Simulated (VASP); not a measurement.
# The band structure of CsH

CsH in the cubic space group Pm3̄m, a = 3.818 Å. The plot shows bands calculated in VASP with the LDA functional (10 × 10 × 10 k-points). Zero is the top of the valence band.

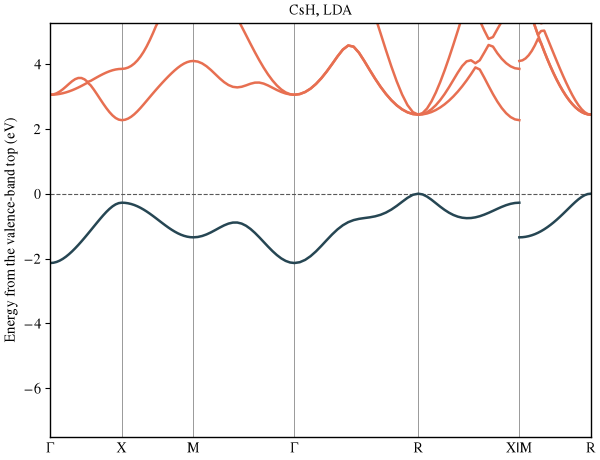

## Exercises

1. Where on the path does the valence band peak?
2. Where does the lowest empty state lie?
3. Is the gap on this path direct, and how large is it?

## Answers

1. At R.
2. At X.
3. Indirect, 2.27 eV; the smallest vertical gap is 2.44 eV.

LDA as a rule gives too small a gap, so the measured one is probably larger. Spin–orbit coupling isn't included. Whether CsH takes this structure at room conditions isn't tested here.

The run (VASP, SCF and bands, LDA, CsH, 2 atoms, k-mesh 10×10×10, cutoff 400 eV) took 17 s on 4 MPI ranks of AMD EPYC 7R43 (Zen 3), shared host.
